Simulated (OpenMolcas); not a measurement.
## Multiconfigurational calculation for Mn⁴⁺

- system: Mn⁴⁺, among 6 point charges of −2.2 e at 2.09 Å, octahedron (Oh), whose field is part of the energies.
- method: state-averaged SS-CASPT2, IPEA shift 0.25, imaginary shift 0.1 hartree, closed shells 3s 3p correlated, active space 3 electrons in the shell 3d, basis ANO-RCC-VDZP, DKH2 scalar Hamiltonian, spin-orbit coupling by RASSI with atomic mean-field integrals (OpenMolcas)

### The input
```
&GATEWAY
Coord
1

Mn 0.0 0.0 0.0
Basis=ANO-RCC-VDZP
Group=XYZ
NoMove
AngMom=0.0 0.0 0.0
AMFI
XField
3 Angstrom 0
2.090000 0.000000 0.000000 -2.200000
0.000000 2.090000 0.000000 -2.200000
0.000000 0.000000 2.090000 -2.200000
&SEWARD
&RASSCF
FileOrb=start.orb
Symmetry=1
Spin=4
nActEl=3 0 0
Inactive=3 6
Ras2=5 0
CIRoot=10 10 1
SDav=10
CIMx=300
Iter=120 100
PrWF=0.3
OrbListing=Nothing
MaxOrb=0
>>> COPY $Project.JobIph JOB001
&RASSCF
FileOrb=start.orb
Symmetry=1
Spin=2
nActEl=3 0 0
Inactive=3 6
Ras2=5 0
CIRoot=40 40 1
SDav=40
CIMx=300
Iter=120 100
PrWF=0.3
OrbListing=Nothing
MaxOrb=0
>>> COPY $Project.JobIph JOB002
&RASSI
NrOfJobIphs=2 10 40
1 2 3 4 5 6 7 8 9 10
1 2 3 4 5 6 7 8 9 10 11 12 13 14 15 16 17 18 19 20 21 22 23 24 25 26 27
28 29 30 31 32 33 34 35 36 37 38 39 40
IphNames
JOB001
JOB002
EJob
SpinOrbit
DIPRint=1.0
SOCoupling=1000.0
Subsets=2
Property=9
'ANGMOM' 1 'ANGMOM' 2 'ANGMOM' 3 'MLTPL  1' 1 'MLTPL  1' 2 'MLTPL  1' 3
'AMFI' 1 'AMFI' 2 'AMFI' 3
SOProperty=3
'ANGMOM' 1 'ANGMOM' 2 'ANGMOM' 3
>>> COPY JOB001 $Project.JobIph
&CASPT2
Multistate=10 1 2 3 4 5 6 7 8 9 10
NoMult
Frozen=2 3
IPEA=0.25
Imaginary=0.1
MaxIter=60
WThr=0.0 0.3 0.05
PrWF=0.5
NoMix
>>> COPY JOB002 $Project.JobIph
&CASPT2
Multistate=40 1 2 3 4 5 6 7 8 9 10 11 12 13 14 15 16 17 18 19 20 21 22
23 24 25 26 27 28 29 30 31 32 33 34 35 36 37 38 39 40
NoMult
Frozen=2 3
IPEA=0.25
Imaginary=0.1
MaxIter=60
WThr=0.0 0.3 0.05
PrWF=0.5
NoMix
```

The file start.orb holds starting orbitals from an earlier step. A driver script formed the levels outside the program, from RASSI's spin-orbit matrix and the CASPT2 energies (for multi-state variants, the effective Hamiltonian), averaged over the components of each term or state. The log and the time are those of the CASPT2 step.

Launched with:
```bash
OMP_NUM_THREADS=1 MOLCAS_MEM=1689 MOLCAS_PROJECT=a pymolcas a.inp > a.log  # once for each step of the input, in one work folder
```

### Output (extracts)
```
--- CASPT2 ---
Orbital specifications:
      -----------------------

      Symmetry species                           1   2
                                                ag  au
      Frozen orbitals                            2   3
      Inactive orbitals                          1   3
      Active orbitals                            5   0
      Secondary orbitals                         7  13
      Deleted orbitals                           0   0
      Number of basis functions                 15  19
Type of calculation                        SS-CASPT2
      Fock operator                              state-specific
      IPEA shift                                 0.25
      Real shift                                 0.00
      Imaginary shift                            0.10
      The input orbitals will be transformed to quasi-canonical
Reference energy:       -1166.9348696763
      E2 (Non-variational):      -0.2277308601
      Shift correction:          -0.0000525316
      E2 (Variational):          -0.2277833917
      Total energy:           -1167.1626530681
      Residual norm:              0.0000001401
      Reference weight:           0.96787
      Contributions to the CASPT2 correlation energy
      Active & Virtual Only:         -0.0116302930
      One Inactive Excited:          -0.0995804947
      Two Inactive Excited:          -0.1165200725
Reference energy:       -1166.9246724303
      E2 (Non-variational):      -0.2284944079
      Shift correction:          -0.0000532831
      E2 (Variational):          -0.2285476910
      Total energy:           -1167.1532201213
      Residual norm:              0.0000001956
      Reference weight:           0.96760
      Contributions to the CASPT2 correlation energy
      Active & Virtual Only:         -0.0116319428
      One Inactive Excited:          -0.0999576368
      Two Inactive Excited:          -0.1169048282
::    CASPT2 Root  1     Total energy:  -1167.16265307
::    CASPT2 Root  2     Total energy:  -1167.15322012
::    CASPT2 Root  3     Total energy:  -1167.15321343
::    CASPT2 Root  4     Total energy:  -1167.15207455
::    CASPT2 Root  5     Total energy:  -1167.14656782
::    CASPT2 Root  6     Total energy:  -1167.14647577
::    CASPT2 Root  7     Total energy:  -1167.14650284
::    CASPT2 Root  8     Total energy:  -1167.07474693
::    CASPT2 Root  9     Total energy:  -1167.07450825
::    CASPT2 Root 10     Total energy:  -1167.07450471
--- CASPT2 ---
Orbital specifications:
      -----------------------

      Symmetry species                           1   2
                                                ag  au
      Frozen orbitals                            2   3
      Inactive orbitals                          1   3
      Active orbitals                            5   0
      Secondary orbitals                         7  13
      Deleted orbitals                           0   0
      Number of basis functions                 15  19
Type of calculation                        SS-CASPT2
      Fock operator                              state-specific
      IPEA shift                                 0.25
      Real shift                                 0.00
      Imaginary shift                            0.10
      The input orbitals will be transformed to quasi-canonical
Reference energy:       -1166.8344792357
      E2 (Non-variational):      -0.2379674746
      Shift correction:          -0.0000622395
      E2 (Variational):          -0.2380297141
      Total energy:           -1167.0725089498
      Residual norm:              0.0000000970
      Reference weight:           0.96514
      Contributions to the CASPT2 correlation energy
      Active & Virtual Only:         -0.0138919869
      One Inactive Excited:          -0.1047876938
      Two Inactive Excited:          -0.1192877939
Reference energy:       -1166.8344792357
      E2 (Non-variational):      -0.2382003438
      Shift correction:          -0.0000624159
      E2 (Variational):          -0.2382627597
      Total energy:           -1167.0727419954
      Residual norm:              0.0000000983
      Reference weight:           0.96507
      Contributions to the CASPT2 correlation energy
      Active & Virtual Only:         -0.0138899612
      One Inactive Excited:          -0.1050204790
      Two Inactive Excited:          -0.1192899036
::    CASPT2 Root  1     Total energy:  -1167.07250895
::    CASPT2 Root  2     Total energy:  -1167.07274200
::    CASPT2 Root  3     Total energy:  -1167.07149778
::    CASPT2 Root  4     Total energy:  -1167.07150893
::    CASPT2 Root  5     Total energy:  -1167.07150736
::    CASPT2 Root  6     Total energy:  -1167.07137404
::    CASPT2 Root  7     Total energy:  -1167.06710814
::    CASPT2 Root  8     Total energy:  -1167.06698984
::    CASPT2 Root  9     Total energy:  -1167.06690641
::    CASPT2 Root 10     Total energy:  -1167.04349509
::    CASPT2 Root 11     Total energy:  -1167.04348337
::    CASPT2 Root 12     Total energy:  -1167.04348298
::    CASPT2 Root 13     Total energy:  -1167.03964974
::    CASPT2 Root 14     Total energy:  -1167.03964681
::    CASPT2 Root 15     Total energy:  -1167.03962460
::    CASPT2 Root 16     Total energy:  -1167.03522061
::    CASPT2 Root 17     Total energy:  -1167.03547214
::    CASPT2 Root 18     Total energy:  -1167.03222800
::    CASPT2 Root 19     Total energy:  -1167.03227317
::    CASPT2 Root 20     Total energy:  -1167.03257698
::    CASPT2 Root 21     Total energy:  -1167.03153801
::    CASPT2 Root 22     Total energy:  -1167.03106413
::    CASPT2 Root 23     Total energy:  -1167.03107225
::    CASPT2 Root 24     Total energy:  -1167.03199938
::    CASPT2 Root 25     Total energy:  -1167.03231322
::    CASPT2 Root 26     Total energy:  -1167.03233639
::    CASPT2 Root 27     Total energy:  -1167.02408780
::    CASPT2 Root 28     Total energy:  -1167.02410379
::    CASPT2 Root 29     Total energy:  -1166.96232161
::    CASPT2 Root 30     Total energy:  -1166.96051155
```

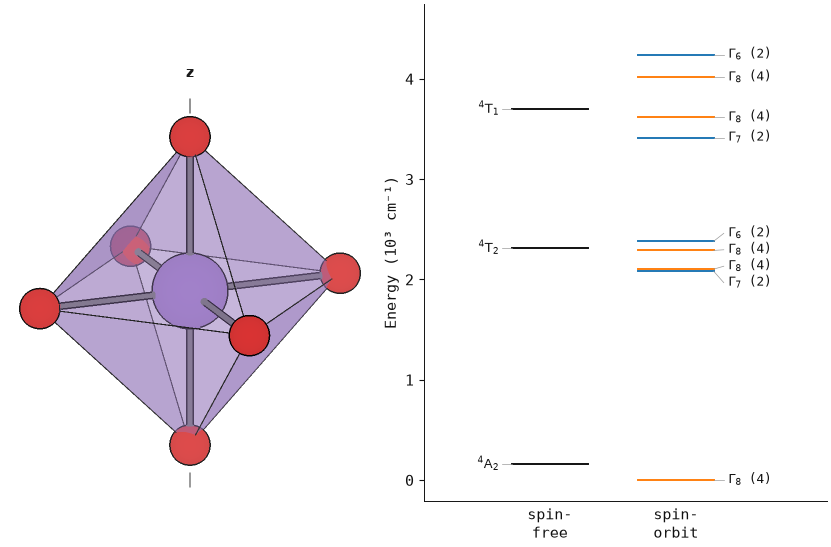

*Mn⁴⁺ (3d³) among 6 point charges of −2.2 e at 2.09 Å, arranged as: octahedron (Oh), with its levels. Labels give the representation in O, Td, D4 or D3 as the site allows (double group for half-integer spin) where it could be assigned and, in brackets, the degeneracy; spin-free states, where drawn, share the zero of the spin-orbit levels.*

The ground level is Γ₈, 4-fold degenerate, 100 % from states of spin multiplicity 4. The next level lies at 2,080 cm⁻¹ (Γ₇). The lowest spin-free state is ⁴A₂, from the free-ion F term; of the same spin there follow at 2,150 cm⁻¹ (⁴T₂) and 3,540 cm⁻¹ (⁴T₁) above it.

### Summary

| quantity | value |
| --- | --- |
| outcome | converged; degenerate states are split by up to 251 cm⁻¹ |
| energy of the lowest spin-free term | −1167.16265 hartree |
| energy of the lowest spin-orbit level | −1167.16338 hartree |
| CASPT2 correlation energy | −0.2278 hartree |
| largest spread among components of a term | 251.4 cm⁻¹ |
| lowest reference weight | 0.960 |
| hardware | 1 CPU thread, shared host |
| wall time | 2.8 s |

### Notes

The components of ⁴T2, which symmetry makes degenerate, are split by 251 cm⁻¹ in CASPT2, and those of 8 more by over 50 cm⁻¹. This is an artefact; the levels of such states rest on averages and are uncertain by about as much. Caveats: point charges lack covalency, field too small at true ligand charges.
